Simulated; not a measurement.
## Nudged elastic band, with input and output: Ta6SbC8 (part 1 of 2)

The run: nudged elastic band of Ta6SbC8 (defect cell, 15 atoms in the cell). Method and program: DFT PBEsol, scalar-relativistic, plane waves, PAW, no spin polarisation.

The structure derives from a Materials Project entry. It belongs to a series of runs on one base structure; here: climbing-image band for the jump of Sb by 3.14 A.

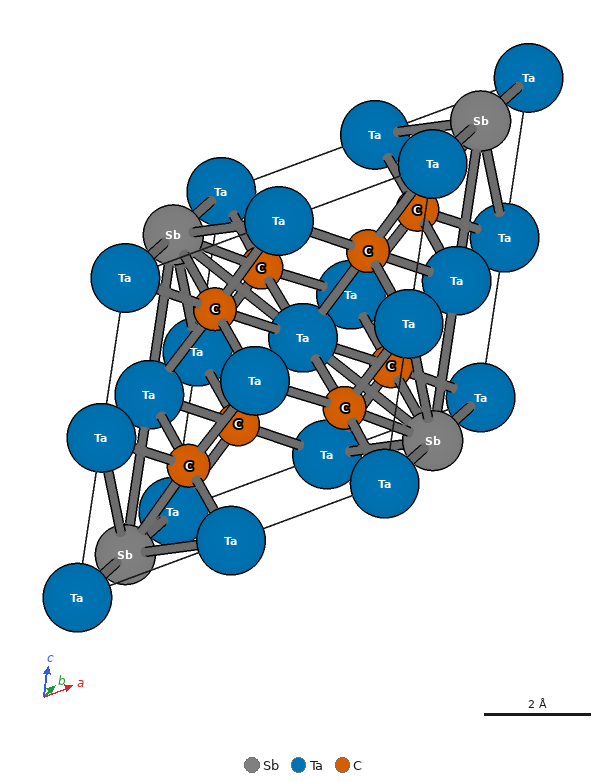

Fig. 1: The starting structure (ball-and-stick view of the cell of the calculation, seen slightly off an axis).

**Summary**

- outcome: converged
- barrier, forward: 2.265 eV
- barrier, backward: 2.265 eV
- electrons treated: 125
- hardware: 4 threads of Intel Xeon @ 2.50GHz (Skylake/Cascade Lake), 189 GiB of memory available, shared host
- wall time: 23 min (CPU time 60 min)
- peak memory: 3.5 GiB

**Notes**

Spin–orbit coupling is left out, which matters for Ta. The order of the saddle point was not checked.

**The input**
```yaml
crystal:
  lattice:
    - [0.0, 4.4398331218, -4.4398331218]
    - [-4.4398331218, 0.0, -4.4398331218]
    - [-4.4398331218, 4.4398331218, 0.0]
  atoms:
    - { symbol: Sb, position: [0.0, 0.5, 0.0] }
    - { symbol: Ta, position: [0.0, 0.0, 0.0] }
    - { symbol: Ta, position: [0.5, 0.0, 0.0] }
    - { symbol: Ta, position: [0.0, 0.5, 0.5] }
    - { symbol: Ta, position: [0.5, 0.5, 0.5] }
    - { symbol: Ta, position: [0.0, 0.0, 0.5] }
    - { symbol: Ta, position: [0.5, 0.0, 0.5] }
    - { symbol: C, position: [0.7454540869, 0.7545459131, 0.2545459131] }
    - { symbol: C, position: [0.2492668738, 0.7507331262, 0.2507331262] }
    - { symbol: C, position: [0.7537895386, 0.2397879252, 0.2602120748] }
    - { symbol: C, position: [0.2462104614, 0.2397879252, 0.2602120748] }
    - { symbol: C, position: [0.7537895386, 0.7602120748, 0.7397879252] }
    - { symbol: C, position: [0.2462104614, 0.7602120748, 0.7397879252] }
    - { symbol: C, position: [0.7507331262, 0.2492668738, 0.7492668738] }
    - { symbol: C, position: [0.2545459131, 0.2454540869, 0.7454540869] }
basis:
  ecutwfc: 420
  xc_grid: 2
kpoints:
  mp_grid: { grid: [5, 5, 5], shift: [0.0, 0.0, 0.0] }
hamiltonian:
  xc: pbesol
scf:
  occupations: { method: gaussian, width: 0.1 }
output:
  forces: true
neb:
  images: 5
  f_tol: 0.05
  max_iterations: 70
  order_check: false
  final_atoms:
    - { symbol: Sb, position: [-0.5, 0.5, 0.0] }
    - { symbol: Ta, position: [0.0, 0.0, 0.0] }
    - { symbol: Ta, position: [0.5, 0.0, 0.0] }
    - { symbol: Ta, position: [0.0, 0.5, 0.5] }
    - { symbol: Ta, position: [0.5, 0.5, 0.5] }
    - { symbol: Ta, position: [0.0, 0.0, 0.5] }
    - { symbol: Ta, position: [0.5, 0.0, 0.5] }
    - { symbol: C, position: [0.7492668725, 0.7507331275, 0.2507331275] }
    - { symbol: C, position: [0.24545409, 0.75454591, 0.25454591] }
    - { symbol: C, position: [0.7462104729, 0.2397879316, 0.2602120684] }
    - { symbol: C, position: [0.2537895271, 0.2397879316, 0.2602120684] }
    - { symbol: C, position: [0.7462104729, 0.7602120684, 0.7397879316] }
    - { symbol: C, position: [0.2537895271, 0.7602120684, 0.7397879316] }
    - { symbol: C, position: [0.75454591, 0.24545409, 0.74545409] }
    - { symbol: C, position: [0.2507331275, 0.2492668725, 0.7492668725] }
```

Command:
```bash
dft run input.yaml --threads 4 --pin off --max-ram 10240MiB --backend cpu --events-out ev --progress --plain --runs-dir out
```

**Output**
```
Warning: neb: disabling space-group detection — the band's intermediate images generally break the endpoint symmetry, so no spatial operation reduces the k-mesh or symmetrises the density, except that a semilocal band can use its path's symmetry ahead of convergence; time reversal is kept, so that k and −k are solved as one point where they differ and the mesh holds both, and exact exchange and, on two spinor components, a DFT+U term hold to it where the run has them: on two components no moment then forms, and a state that bears one, which a typed moment (crystal.atoms[].spin; refused beside efield: under a hybrid functional) reaches, can lie lower, under hf by electronvolts; crystal.symmetry.detect: false (a key that needs symmetry detection or time reversal refuses this as the deck is read) with time_reversal: false beside it drops time reversal too
Engine: dft, x86_64-unknown-linux-gnu
Pseudopotentials: kind: paw
Pseudopotential: Sb, paw, valence charge 15, recommended cutoff 420 eV (normal), Sb.paw
Pseudopotential: Ta, paw, valence charge 13, recommended cutoff 420 eV (normal), Ta.paw
Pseudopotential: C, paw, valence charge 4, recommended cutoff 420 eV (normal), C.paw
Functional definition: PBEsol
  exchange = pbesol_x
  correlation = pbesol_c
parallel-image band execution: 4 concurrent image workers
NEB image 0
Crystal: 15 atoms, lattice volume = 175.037 Å³
Basis set: ecut = 420 eV, 3479 PW (Γ), exchange–correlation on 90×90×90 points (8 copies of the dense FFT grid, shifted against one another)
Bands: 78, of which v1, the nominal top of the filled ones, is band 63 counted from 1 (62 counted from 0)
Symmetry: 1 space group operations
k-points: 63 of 125 (time reversal used)
Non-local potential: Sb, projectors of the file, l = 0: 2, l = 1: 2, l = 2: 2, l = 3: 2
Non-local potential: Ta, projectors of the file, l = 0: 3, l = 1: 2, l = 2: 2, l = 3: 1
Non-local potential: C, projectors of the file, l = 0: 2, l = 1: 2, l = 2: 1
PAW form: soft (Blöchl's): semilocal exchange-correlation on the pseudo side does not see the compensation charge
PAW frozen core: Sb, regenerated for the run's functional, and the local potential with it (the file was generated under x = pbe(κ = 0.804, μ = 0.2195149727645171), c = pbe(β = 0.06672455060314922))
PAW frozen core: Ta, regenerated for the run's functional, and the local potential with it (the file was generated under x = pbe(κ = 0.804, μ = 0.2195149727645171), c = pbe(β = 0.06672455060314922))
PAW frozen core: C, regenerated for the run's functional, and the local potential with it (the file was generated under x = pbe(κ = 0.804, μ = 0.2195149727645171), c = pbe(β = 0.06672455060314922))
PAW one-centre angular grid: Sb, 590 points (default); XC on 64 Gauss nodes
PAW one-centre angular grid: Ta, 590 points (default); XC on 64 Gauss nodes
PAW one-centre angular grid: C, 110 points (default); XC on 64 Gauss nodes
Initial density: superposition of atomic densities (neutral atoms: chi_scale 0, normalization atom), corrected by the library's trained network
Initial wavefunctions: pseudopotential atomic-orbital guess
Functional: x = pbesol(κ = 0.804, μ = 0.12345679012345678), c = pbesol(β = 0.046)
SCF iter   1: F=—  HF=-67219.774552 eV  |F-HF|=—  |Δ(HF+E_count)|=         —  Δρ=1.11e-2  dr2=3.21e-1  ethr=1.77e-3  ⟨swp⟩=6.6  Hψ=19735  notcnv=0  defer=12
preconditioner: auto → LDOS  [metal: Δε(μ)=0.044 eV  Ē_g=8.212 eV  σ=0.100 eV  W_gap=0.24  n_scr=58 (ndim 8)  ℏωp=23.0 eV  f_vac=0.010  D(μ)=7.16/eV (n_scr^D=58)  β→1.0]
SCF iter   2: F=—  HF=-67219.703508 eV  |F-HF|=—  |Δ(HF+E_count)|=   7.10e-2  Δρ=3.61e-3  dr2=2.17e-2  ethr=2.57e-4  ⟨swp⟩=2.0  Hψ=7956  notcnv=0  defer=335
SCF iter   3: F=—  HF=-67219.697765 eV  |F-HF|=—  |Δ(HF+E_count)|=   5.74e-3  Δρ=1.23e-3  dr2=4.19e-3  ethr=1.74e-5  ⟨swp⟩=2.0  Hψ=6783  notcnv=0  defer=335
SCF iter   4: F=—  HF=-67219.696930 eV  |F-HF|=—  |Δ(HF+E_count)|=   8.35e-4  Δρ=4.97e-4  dr2=7.06e-4  ethr=3.35e-6  ⟨swp⟩=2.0  Hψ=6325  notcnv=0  defer=335
SCF iter   5: F=—  HF=-67219.696691 eV  |F-HF|=—  |Δ(HF+E_count)|=   2.40e-4  Δρ=9.18e-5  dr2=2.17e-5  ethr=5.65e-7  ⟨swp⟩=2.0  Hψ=6778  notcnv=0  defer=335
SCF iter   6: F=—  HF=-67219.696847 eV  |F-HF|=—  |Δ(HF+E_count)|=   1.56e-4  Δρ=1.71e-5  dr2=9.94e-7  ethr=1.73e-8  ⟨swp⟩=2.3  Hψ=6490  notcnv=0  defer=335
SCF iter   7: F=-67219.696847 eV  HF=-67219.696847 eV  |F-HF|=2.41e-8  |Δ(HF+E_count)|=   2.76e-7  Δρ=3.81e-6  dr2=3.19e-8  ethr=8.00e-11  ⟨swp⟩=6.0  Hψ=18155  notcnv=0
SCF 1 converged in 7 iterations: F = -67219.696847 eV  dr2 = 3.19e-8
  greatest PAW one-centre occupation: 1.000 electrons in one spin orbital (limit 2), on the Ta atom at site 6 (counted from 0), in its partial waves of l = 0
NSCF: frozen V_eff on 63 k-points
NEB image 6
SCF iter   1: F=—  HF=-67219.774580 eV  |F-HF|=—  |Δ(HF+E_count)|=         —  Δρ=1.11e-2  dr2=3.21e-1  ethr=1.77e-3  ⟨swp⟩=6.6  Hψ=19633  notcnv=0  defer=13
SCF iter   2: F=—  HF=-67219.703503 eV  |F-HF|=—  |Δ(HF+E_count)|=   7.11e-2  Δρ=3.61e-3  dr2=2.16e-2  ethr=2.57e-4  ⟨swp⟩=2.0  Hψ=7952  notcnv=0  defer=344
SCF iter   3: F=—  HF=-67219.697769 eV  |F-HF|=—  |Δ(HF+E_count)|=   5.73e-3  Δρ=1.23e-3  dr2=4.20e-3  ethr=1.73e-5  ⟨swp⟩=2.0  Hψ=6783  notcnv=0  defer=344
SCF iter   4: F=—  HF=-67219.696930 eV  |F-HF|=—  |Δ(HF+E_count)|=   8.39e-4  Δρ=4.98e-4  dr2=7.09e-4  ethr=3.36e-6  ⟨swp⟩=2.0  Hψ=6330  notcnv=0  defer=344
SCF iter   5: F=—  HF=-67219.696695 eV  |F-HF|=—  |Δ(HF+E_count)|=   2.35e-4  Δρ=9.22e-5  dr2=2.19e-5  ethr=5.67e-7  ⟨swp⟩=2.0  Hψ=6779  notcnv=0  defer=344
SCF iter   6: F=—  HF=-67219.696847 eV  |F-HF|=—  |Δ(HF+E_count)|=   1.52e-4  Δρ=1.72e-5  dr2=1.01e-6  ethr=1.75e-8  ⟨swp⟩=2.3  Hψ=6486  notcnv=0  defer=344
SCF iter   7: F=-67219.696847 eV  HF=-67219.696847 eV  |F-HF|=2.41e-8  |Δ(HF+E_count)|=   2.80e-7  Δρ=3.84e-6  dr2=3.21e-8  ethr=8.00e-11  ⟨swp⟩=6.0  Hψ=18220  notcnv=0
SCF 2 converged in 7 iterations: F = -67219.696847 eV  dr2 = 3.21e-8
[... from here on the iterations of each SCF are left out, up to the last one ...]
NSCF: frozen V_eff on 63 k-points
NEB end point (image 0): max|allowed force component| = 5.613e-3 eV/Å (the criterion of neb.relax_end_points is 1.000e-2)
NEB end point (image 6): max|allowed force component| = 5.610e-3 eV/Å (the criterion of neb.relax_end_points is 1.000e-2)
NEB image 1
preconditioner: auto → Kerker (q_TF=auto, 2.579 Å⁻¹)  [metal: Δε(μ)=0.034 eV  Ē_g=8.210 eV  σ=0.100 eV  W_gap=0.19  n_scr=58 (ndim 8)  ℏωp=23.0 eV  f_vac=0.009  D(μ)=6.92/eV (n_scr^D=58)]
SCF 3 converged in 9 iterations: F = -67218.372505 eV  dr2 = 3.53e-8
NEB image 2
preconditioner: auto → Kerker (q_TF=auto, 2.579 Å⁻¹)  [metal: Δε(μ)=0.019 eV  Ē_g=8.268 eV  σ=0.100 eV  W_gap=0.11  n_scr=58 (ndim 8)  ℏωp=23.0 eV  f_vac=0.006  D(μ)=4.85/eV (n_scr^D=26)]
SCF 4 converged in 9 iterations: F = -67214.631988 eV  dr2 = 1.84e-8
NEB image 3
preconditioner: auto → Kerker (q_TF=auto, 2.579 Å⁻¹)  [metal: Δε(μ)=0.008 eV  Ē_g=8.341 eV  σ=0.100 eV  W_gap=0.04  n_scr=58 (ndim 8)  ℏωp=23.0 eV  f_vac=0.000  D(μ)=4.89/eV (n_scr^D=26)]
SCF 5 converged in 9 iterations: F = -67212.282596 eV  dr2 = 2.87e-8
NEB image 4
SCF 6 converged in 9 iterations: F = -67214.631988 eV  dr2 = 1.87e-8
NEB image 5
SCF 7 converged in 9 iterations: F = -67218.372506 eV  dr2 = 3.60e-8
NEB iter   1: max|band force component| = 1.156e1 eV/Å  barrier→ = 7.4143 eV  barrier← = 7.4143 eV  Δτ_max = 0.2000 Å  (59 SCF iters)
NEB image 1
Initial density: handed on by an earlier stage of this run
Initial wavefunctions: those handed on with the density
preconditioner: auto → Kerker (q_TF=auto, 2.579 Å⁻¹)  [metal: Δε(μ)=0.023 eV  Ē_g=8.160 eV  σ=0.100 eV  W_gap=0.13  n_scr=58 (ndim 8)  ℏωp=23.0 eV  f_vac=0.009  D(μ)=6.39/eV (n_scr^D=58)]
SCF 8 converged in 9 iterations: F = -67218.796271 eV  dr2 = 8.32e-8
NEB image 2
preconditioner: auto → Kerker (q_TF=auto, 2.579 Å⁻¹)  [metal: Δε(μ)=0.015 eV  Ē_g=8.137 eV  σ=0.100 eV  W_gap=0.09  n_scr=58 (ndim 8)  ℏωp=23.0 eV  f_vac=0.006  D(μ)=5.14/eV (n_scr^D=26)]
SCF 9 converged in 10 iterations: F = -67217.256560 eV  dr2 = 3.17e-8
NEB image 3
preconditioner: auto → Kerker (q_TF=auto, 2.579 Å⁻¹)  [metal: Δε(μ)=0.059 eV  Ē_g=8.161 eV  σ=0.100 eV  W_gap=0.32  n_scr=58 (ndim 8)  ℏωp=23.0 eV  f_vac=0.000  D(μ)=4.58/eV (n_scr^D=26)]
SCF 10 converged in 9 iterations: F = -67216.610812 eV  dr2 = 8.13e-8
NEB image 4
SCF 11 converged in 10 iterations: F = -67217.256560 eV  dr2 = 3.36e-8
NEB image 5
SCF 12 converged in 9 iterations: F = -67218.796271 eV  dr2 = 8.32e-8
NEB iter   2: max|band force component| = 3.134e0 eV/Å  barrier→ = 3.0860 eV  barrier← = 3.0860 eV  Δτ_max = 0.1238 Å  (47 SCF iters)
[... from here on the SCF iterations and repeated set-up lines of each step are left out, up to the last step ...]
NEB image 1
SCF 13 converged in 8 iterations: F = -67219.150340 eV  dr2 = 9.74e-8
NEB image 2
SCF 14 converged in 9 iterations: F = -67218.020309 eV  dr2 = 2.27e-8
NEB image 3
SCF 15 converged in 8 iterations: F = -67217.372124 eV  dr2 = 6.61e-8
NEB image 4
SCF 16 converged in 9 iterations: F = -67218.020309 eV  dr2 = 2.27e-8
NEB image 5
SCF 17 converged in 8 iterations: F = -67219.150340 eV  dr2 = 9.74e-8
NEB iter   3: max|band force component| = 7.330e-1 eV/Å  barrier→ = 2.3247 eV  barrier← = 2.3247 eV  Δτ_max = 0.0354 Å  (42 SCF iters)
NEB image 1
SCF 18 converged in 7 iterations: F = -67219.195796 eV  dr2 = 4.57e-8
NEB image 2
SCF 19 converged in 8 iterations: F = -67218.066718 eV  dr2 = 1.44e-8
NEB image 3
SCF 20 converged in 8 iterations: F = -67217.425415 eV  dr2 = 8.06e-9
NEB image 4
SCF 21 converged in 8 iterations: F = -67218.066718 eV  dr2 = 1.45e-8
NEB image 5
SCF 22 converged in 7 iterations: F = -67219.195797 eV  dr2 = 4.57e-8
NEB iter   4: max|band force component| = 2.309e-1 eV/Å  barrier→ = 2.2714 eV  barrier← = 2.2714 eV  CI = image 3  Δτ_max = 0.0240 Å  (38 SCF iters)
NEB image 1
SCF 23 converged in 7 iterations: F = -67219.228717 eV  dr2 = 8.65e-8
NEB image 2
SCF 24 converged in 7 iterations: F = -67218.082403 eV  dr2 = 4.23e-8
NEB image 3
SCF 25 converged in 7 iterations: F = -67217.431462 eV  dr2 = 1.18e-8
NEB image 4
SCF 26 converged in 7 iterations: F = -67218.082403 eV  dr2 = 4.24e-8
NEB image 5
SCF 27 converged in 7 iterations: F = -67219.228717 eV  dr2 = 8.66e-8
NEB iter   5: max|band force component| = 9.220e-2 eV/Å  barrier→ = 2.2654 eV  barrier← = 2.2654 eV  CI = image 3  Δτ_max = 0.0032 Å  (35 SCF iters)
NEB image 1
preconditioner: auto → Kerker (q_TF=auto, 2.579 Å⁻¹)  [metal: Δε(μ)=0.019 eV  Ē_g=8.240 eV  σ=0.100 eV  W_gap=0.11  n_scr=58 (ndim 8)  ℏωp=23.0 eV  f_vac=0.009  D(μ)=7.16/eV (n_scr^D=58)]
SCF 28 converged in 5 iterations: F = -67219.230397 eV  dr2 = 6.04e-8
NEB image 2
preconditioner: auto → Kerker (q_TF=auto, 2.579 Å⁻¹)  [metal: Δε(μ)=0.049 eV  Ē_g=8.234 eV  σ=0.100 eV  W_gap=0.27  n_scr=58 (ndim 8)  ℏωp=23.0 eV  f_vac=0.005  D(μ)=5.72/eV (n_scr^D=50)]
SCF 29 converged in 5 iterations: F = -67218.082730 eV  dr2 = 2.66e-8
NEB image 3
preconditioner: auto → Kerker (q_TF=auto, 2.579 Å⁻¹)  [metal: Δε(μ)=0.010 eV  Ē_g=8.209 eV  σ=0.100 eV  W_gap=0.05  n_scr=58 (ndim 8)  ℏωp=23.0 eV  f_vac=0.000  D(μ)=5.78/eV (n_scr^D=50)]
SCF 30 converged in 4 iterations: F = -67217.431628 eV  dr2 = 6.02e-8
NEB image 4
SCF 31 converged in 5 iterations: F = -67218.082730 eV  dr2 = 2.65e-8
NEB image 5
iter 1 solved again at ethr=6.98e-7 eV; its pass at ethr=3.10e-3 eV (dr2=8.73e-4 eV) is discarded
SCF iter   1: F=—  HF=-67219.230467 eV  |F-HF|=—  |Δ(HF+E_count)|=         —  Δρ=5.99e-4  dr2=8.48e-4  ethr=6.98e-7  ⟨swp⟩=2.0  Hψ=18543  notcnv=0
SCF iter   2: F=—  HF=-67219.230292 eV  |F-HF|=—  |Δ(HF+E_count)|=   1.75e-4  Δρ=2.89e-4  dr2=1.85e-4  ethr=6.79e-7  ⟨swp⟩=2.3  Hψ=5801  notcnv=0
SCF iter   3: F=—  HF=-67219.230229 eV  |F-HF|=—  |Δ(HF+E_count)|=   6.29e-5  Δρ=6.53e-5  dr2=1.15e-5  ethr=1.48e-7  ⟨swp⟩=2.0  Hψ=6697  notcnv=0
SCF iter   4: F=—  HF=-67219.230397 eV  |F-HF|=—  |Δ(HF+E_count)|=   1.68e-4  Δρ=1.73e-5  dr2=4.63e-7  ethr=9.22e-9  ⟨swp⟩=2.0  Hψ=6939  notcnv=0
SCF iter   5: F=-67219.230397 eV  HF=-67219.230397 eV  |F-HF|=4.05e-8  |Δ(HF+E_count)|=   8.03e-8  Δρ=5.26e-6  dr2=6.07e-8  ethr=8.00e-11  ⟨swp⟩=5.0  Hψ=17963  notcnv=0
SCF 32 converged in 5 iterations: F = -67219.230397 eV  dr2 = 6.07e-8
NEB image 1
NSCF: frozen V_eff on 63 k-points
NEB image 2
NSCF: frozen V_eff on 63 k-points
NEB image 4
NSCF: frozen V_eff on 63 k-points
NEB image 5
NSCF: frozen V_eff on 63 k-points
NEB image 3
NSCF: frozen V_eff on 63 k-points
the band table was solved once a step of the walk had ended and its energy, with any forces and stress, was formed, with the checks that follow a solve (18695 applications of the Hamiltonian). They found nothing against the state; the energy, forces and stress were not computed again (output.eigenvalues in the input reference)
NEB iter   6: max|band force component| = 2.583e-2 eV/Å  barrier→ = 2.2652 eV  barrier← = 2.2652 eV  CI = image 3  Δτ_max = 0.0000 Å  (24 SCF iters)
```

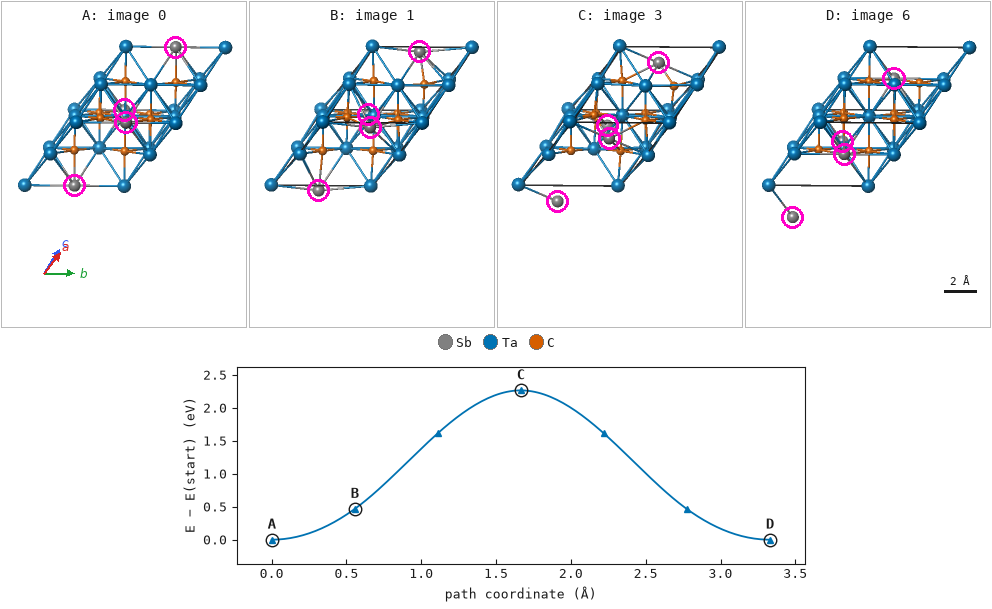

Fig. 2: Images of the last band (counted from 0; ball-and-stick, reduced simulation cell, seen at an oblique angle), with the moving atom and its periodic copies ringed, above the energy along the path; the line is a cubic interpolation that uses the forces. The highest image is number 3, 2.265 eV above the start and 2.265 eV above the end (the climbing image); start and end have the same energy. The path is 3.33 Å long, and Sb1 moves most (3.14 Å). The band converged in 6 iterations.

```
SCF converged after 4 iterations
Free energy (F): -67217.431628 eV
Harris-Foulkes:  -67217.431628 eV  (|F-HF|=3.41e-8)
Internal energy: -67217.402736 eV  (E = F + TS)
E sigma→0 (E₀):  -67217.417182 eV
Entropy (-TS):   -0.028892 eV (-1.926 meV/atom)
Fermi energy:    17.073738 eV
--- Per-component energies (eV) ---
  E_band       = -622.187224
  E_kinetic    = 3130.233312
  E_local      = -5584.565655  (includes V_loc(G=0)·N_el)
  E_nonlocal   = 690.895534
  E_hartree    = 2097.482702
  E_xc         = -1831.008569
  E_vxc        = -1807.068238  (∫ρ·V_xc dr)
  E_paw        = -54901.577927  (= ΣΔE_a)
  E_vpaw       = -1246.647961  (= ΣTr[D̂ρ^β])
  E_aug_tail   = 0.000959  (compensation charges beyond the density's cutoff)
  E_ewald      = -10820.645632
  E_core_change = 1.782540  (= ΣΔE_core)
  E_smearing   = -0.028892  (= −TS)
  E_closure    = -0.000000  (closes the sum)
  Σ components = -67217.431628   (vs F -67217.431628, Δ=0.00e0)
```
